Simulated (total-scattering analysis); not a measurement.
# Pair function of liquid Ni

The sample is liquid Ni at 2050 K, 900 atoms in a periodic box. The method: classical molecular dynamics, EAM universal-3 functions (Foiles, Baskes and Daw, Phys. Rev. B 33, 7983 (1986)). The density is 7.32 g/cm³. All curves are averages over 8.4 ps. How it was made: 900 atoms placed at random at 7.86 g/cm³, melted at 2330 K for 8 ps, cooled at 200 K/ps.

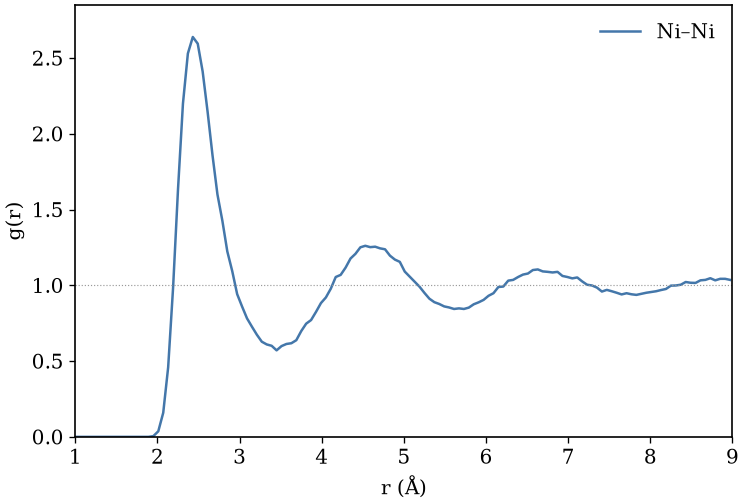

The Ni–Ni curve has its first peak at 2.45 Å and its first minimum at 3.46 Å. Counting up to there gives 12.56 Ni atoms around each Ni. g(r) doesn't fall to zero there (it stays at 0.60), so the count depends somewhat on where the shell is taken to end. Far out g(r) tends to 1, the average density: there is no long-range order.

Values given without a source come from calculations.

Cost of the run (LAMMPS, dynamics of 12297 steps in all, Ni, 900 atoms): 12 s of wall time on 1 thread of Arm Neoverse V1, shared host.
